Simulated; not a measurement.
# Quasi-harmonic thermodynamics of Mg3Sb2 (P-3m1), part 2 of 3

Wanted: α(T), C_P(T) and B(T) of Mg3Sb2 in the quasi-harmonic approximation.

DFT PBE, scalar-relativistic, plane waves, PAW; PAW set soft_1 (the session's first sound run).

So far. Step 2 (Probe on a coarse mesh): The start is under 0.90 GPa at this level and looks like an insulator or semiconductor on this mesh. Step 4 (Relaxing to small residual forces and stress): The residual pressure is -9.1e-4 GPa, small enough for phonons.

The database entry behind the starting cell differs from later determinations by our own check (about 0.5 % long), so it need not match the best structure at ambient conditions.

### Step 5. A new level, relaxed again

The functional, the potentials or the cutoff change, so the crystal is relaxed again at the new setting.

This step: DFT PBE+D3(BJ), scalar-relativistic, plane waves, PAW; PAW set soft_1.

input.yaml reads:

```yaml
crystal:
  lattice:
    - [4.5955676688, 0.0, 0.0]
    - [-2.2977838344, 3.979878346, 0.0]
    - [0.0, 0.0, 7.2732834115]
  atoms:
    - { symbol: Mg, position: [0.3333333333, 0.6666666667, 0.6321870513] }
    - { symbol: Mg, position: [0.6666666667, 0.3333333333, 0.3678129487] }
    - { symbol: Mg, position: [0.0, 0.0, 0.0] }
    - { symbol: Sb, position: [0.3333333333, 0.6666666667, 0.2257407506] }
    - { symbol: Sb, position: [0.6666666667, 0.3333333333, 0.7742592494] }
kpoints:
  mp_grid: { grid: [10, 10, 6] }
hamiltonian:
  xc: pbe
  dispersion: d3bj
  pseudopotentials: { kind: paw, paw: { folder: soft_1 } }
scf:
  occupations: { method: gaussian, width: 0.01 }
  lower_state_search: "off"
output:
  forces: true
  stress: true
  eigenvalues: true
relax:
  adjacent_minimum: "off"
  f_tol: 0.001
  max_steps: 60
  cell: { stress_tol: 0.01 }
```

Started as:

```
> dft run input.yaml --threads 8 --pin off --max-ram 16384MiB --backend cpu --events-out ev --progress --plain --runs-dir out
```

Numbers of over 12 decimals in the logs are rounded to 6 here.

Log:

```text
[...]
Crystal: 5 atoms, lattice volume = 133.027 Å³
Basis set: ecut = 420 eV, 2647 PW (Γ), exchange–correlation on 64×64×100 points (8 copies of the dense FFT grid, shifted against one another)
Bands: 36, of which v1, the nominal top of the filled ones, is band 30 counted from 1 (29 counted from 0)
Symmetry: 12 space group operations
[...]
k-points: 72 of 600
[...]
SCF iter   1: F=—  HF=-18744.276400 eV  |F-HF|=—  |Δ(HF+E_count)|=         —  Δρ=2.86e-2  dr2=1.27e0  ethr=3.10e-3  ⟨swp⟩=8.1  Hψ=12287  notcnv=0
[...]
SCF iter   9: F=-18744.159836 eV  HF=-18744.159836 eV  |F-HF|=1.19e-9  |Δ(HF+E_count)|=   8.42e-8  Δρ=1.67e-6  dr2=4.19e-9  ethr=1.67e-10  ⟨swp⟩=11.7  Hψ=12372  notcnv=0
SCF 1 converged in 9 iterations: F = -18744.159836 eV  dr2 = 4.19e-9
[...]
relax step   1: F+E_penalty+E_count = -18744.15983642 eV  Δ(F+E_penalty+E_count) = +0.000e0 eV  max|allowed force component| = 2.377e-3 eV/Å  Δτ_max = 0.0000 Å  P = -2.178 GPa  Ω = 133.027 Å³  (9 SCF iters, dr2 threshold 1.00e-7 eV, accepted)
Crystal: 5 atoms, lattice volume = 124.932 Å³
Basis set: ecut = 420 eV, 2429 PW (Γ), exchange–correlation on 64×64×100 points (8 copies of the dense FFT grid, shifted against one another)
[...]
SCF iter   7: F=-18744.205388 eV  HF=-18744.205388 eV  |F-HF|=9.52e-8  |Δ(HF+E_count)|=   3.03e-7  Δρ=6.32e-6  dr2=7.18e-8  ethr=8.33e-10  ⟨swp⟩=6.0  Hψ=10503  notcnv=0
SCF 2 converged in 7 iterations: F = -18744.205388 eV  dr2 = 7.18e-8
relax step   2: F+E_penalty+E_count = -18744.20538770 eV  Δ(F+E_penalty+E_count) = -4.555e-2 eV  max|allowed force component| = 1.914e-3 eV/Å  Δτ_max = 0.0227 Å  P = +0.541 GPa  Ω = 124.932 Å³  energy of the carried Pulay correction = +4.695e-4 eV  (7 SCF iters, dr2 threshold 5.00e-7 eV, accepted)
Crystal: 5 atoms, lattice volume = 126.467 Å³
Basis set: ecut = 420 eV, 2453 PW (Γ), exchange–correlation on 64×64×100 points (8 copies of the dense FFT grid, shifted against one another)
[...]
SCF iter   5: F=-18744.207648 eV  HF=-18744.207648 eV  |F-HF|=5.67e-8  |Δ(HF+E_count)|=   2.77e-7  Δρ=5.42e-6  dr2=5.23e-8  ethr=8.33e-10  ⟨swp⟩=6.4  Hψ=10682  notcnv=0
SCF 3 converged in 5 iterations: F = -18744.207648 eV  dr2 = 5.23e-8
relax step   3: F+E_penalty+E_count = -18744.20764758 eV  Δ(F+E_penalty+E_count) = -2.260e-3 eV  max|allowed force component| = 1.218e-3 eV/Å  Δτ_max = 0.0047 Å  P = -0.045 GPa  Ω = 126.467 Å³  energy of the carried Pulay correction = +3.782e-4 eV  (5 SCF iters, dr2 threshold 5.00e-7 eV, accepted)
[...]
relax step   4: F+E_penalty+E_count = -18744.20767262 eV  Δ(F+E_penalty+E_count) = -2.504e-5 eV  max|allowed force component| = 7.649e-4 eV/Å  Δτ_max = 0.0006 Å  P = -0.001 GPa  Ω = 126.346 Å³  energy of the carried Pulay correction = +3.854e-4 eV  (4 SCF iters, dr2 threshold 5.13e-9 eV, accepted)
Basis set: ecut = 420 eV, 2453 PW (Γ), exchange–correlation on 64×64×96 points (8 copies of the dense FFT grid, shifted against one another)
[...]
SCF iter   7: F=-18744.207264 eV  HF=-18744.207264 eV  |F-HF|=7.28e-12  |Δ(HF+E_count)|=    0.00e0  Δρ=9.93e-9  dr2=2.38e-13  ethr=1.00e-12  ⟨swp⟩=5.0  Hψ=10656  notcnv=0
SCF 5 converged in 7 iterations: F = -18744.207264 eV  dr2 = 2.38e-13
relax step   5: F+E_penalty+E_count = -18744.20726441 eV  Δ(F+E_penalty+E_count) = +4.082e-4 eV  max|allowed force component| = 7.920e-4 eV/Å  Δτ_max = 0.0000 Å  P = -0.000 GPa  Ω = 126.346 Å³  stress off target by 8.40e-4 GPa  SCF on the basis re-selected at this cell (its energy is not comparable with the rows above)  (7 SCF iters)
basis re-selected at this cell: Δ(F+E_penalty+E_count) = +4.082e-4 eV, ΔP = +0.001 GPa vs the last step (what re-selecting the basis moved, of the pressure what is left beyond the Pulay correction that the steps carried, after the strain that the cell walked since its last selection, with what the two solves' SCF thresholds leave and, on support functions, any second-order correction that the steps lacked; it is no measure of the basis error at this ecutwfc). The dense FFT grid was sized anew with the basis: this SCF ran on 32×32×48 points, the steps before it on 32×32×50, so part of this shift can come from that change (see relax.cell in the input reference). [rest of the remark cut]
SCF converged after 7 iterations
Free energy (F): -18744.207264 eV
[...]
Internal energy: -18744.207264 eV  (E = F + TS)
E sigma→0 (E₀):  -18744.207264 eV
Fermi energy:    7.929346 eV
[...]
--- Forces (eV/Å), atoms counted from 1 ---
  atom   1  Mg     0.00000000     0.00000000    -0.00023391
  atom   2  Mg     0.00000000    -0.00000000     0.00023391
  atom   3  Mg     0.00000000     0.00000000     0.00000000
  atom   4  Sb     0.00000000    -0.00000000     0.00079199
  atom   5  Sb    -0.00000000     0.00000000    -0.00079199
  max |Σ_I F_I| component: 2.08e-17 eV/Å
--- Stress (GPa, compression-positive) ---
       -0.000840       0.000000       0.000000
        0.000000      -0.000840      -0.000000
        0.000000      -0.000000       0.000761
  P = ⅓ Tr σ = -0.0003 GPa (-0.003 kbar)
--- Band table (eV; the first three rows and the last of 72) ---
  k-point 0: bands = [... 26 lower, 6.6930, 7.4285, 7.4285, 7.8545, 9.1202, 9.1237, 10.9162, 10.9162, ... 2 higher]
  k-point 1: bands = [... 26 lower, 6.7386, 7.0784, 7.3778, 7.3778, 9.1913, 9.6600, 10.7705, 10.7705, ... 2 higher]
  k-point 2: bands = [... 26 lower, 6.8665, 6.8665, 7.2381, 7.2381, 9.4081, 9.9657, 10.6002, 10.6002, ... 2 higher]
  k-point 71: bands = [... 26 lower, 3.8983, 4.5105, 6.7697, 6.8012, 9.5737, 9.6328, 10.4599, 10.6111, ... 2 higher]
--- Relaxed structure (4 steps of the walk, 4 accepted, 1 SCFs on fresh bases) ---
[...]
cell:  # Å, volume = 126.3457 Å³
    - [4.519487, 0, -1.1746265066680382e-17]
    - [-2.259743, 3.913990, 5.873132533340192e-18]
    - [-1.8590503070273107e-17, 0, 7.142522]
  atoms:
    - { symbol: Mg, position: [0.333333, 0.666667, 0.631450] }
    - { symbol: Mg, position: [0.666667, 0.333333, 0.368550] }
    - { symbol: Mg, position: [0, 0, -1.669543677156578e-19] }
    - { symbol: Sb, position: [0.333333, 0.666667, 0.223180] }
    - { symbol: Sb, position: [0.666667, 0.333333, 0.776820] }
```

Elapsed: 11 s, on 8 threads of Arm Neoverse V2, shared host; peak memory 0.69 GiB; 80 s of CPU time.

Step by step:

| step | energy less that of the first step (eV) | largest force component (eV/Å) | pressure (GPa) | volume (Å³) |
| --- | --- | --- | --- | --- |
| 1 | 0.0000 | 0.0024 | -2.18 | 133.03 |
| 2 | -0.0456 | 0.0019 | 0.54 | 124.93 |
| 3 | -0.0478 | 0.0012 | -0.04 | 126.47 |
| 4 | -0.0478 | 0.0008 | 0.00 | 126.35 |
| 5* | -0.0474 | 0.0008 | 0.00 | 126.35 |

Relaxation steps marked * repeat the geometry before them on a plane-wave basis chosen anew for their cell, so energy and pressure can jump there.

The run keeps the 12 symmetry operations that it works with, so distortions that break them were not tested.

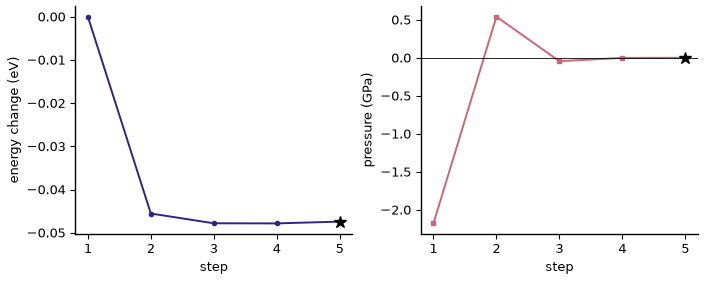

Energy and pressure along the relaxation. Stars mark steps on a basis chosen anew.

| conventional cell, symmetrised | before | after | change |
| --- | --- | --- | --- |
| a (Å) | 4.596 | 4.519 | -1.7 % |
| b (Å) | 4.596 | 4.519 | -1.7 % |
| c (Å) | 7.273 | 7.143 | -1.8 % |
| volume (Å³/atom) | 26.61 | 25.27 | -5.0 % |

The atoms that moved most (Å, as changes of fractional coordinates times the final cell):

| atom | dx | dy | dz | length |
| --- | --- | --- | --- | --- |
| Sb4 | 0.000 | 0.000 | -0.018 | 0.018 |
| Sb5 | 0.000 | 0.000 | 0.018 | 0.018 |
| Mg1 | 0.000 | 0.000 | -0.005 | 0.005 |
| Mg2 | 0.000 | 0.000 | 0.005 | 0.005 |

Numbers from this step:

- pressure: -3.07e-4 GPa
- gap on the k-mesh: 0.1509 eV
- volume per atom: 25.27 Å³/atom

The residual pressure is -3.1e-4 GPa, small enough for phonons.

(Part 2 of 3 ends here.)

[Logs are printed without paths, hosts, clocks, repeated set-up lines and the standing remarks that a program may print on its own settings, such as how far it seeks lower states.]

[Hosts, paths, dates, database ids (printed as entryN), source tags and the programs' standing remarks are cut or masked in the printed files.]

[A step with changed settings may run another functional than the one named; its input shows which.]
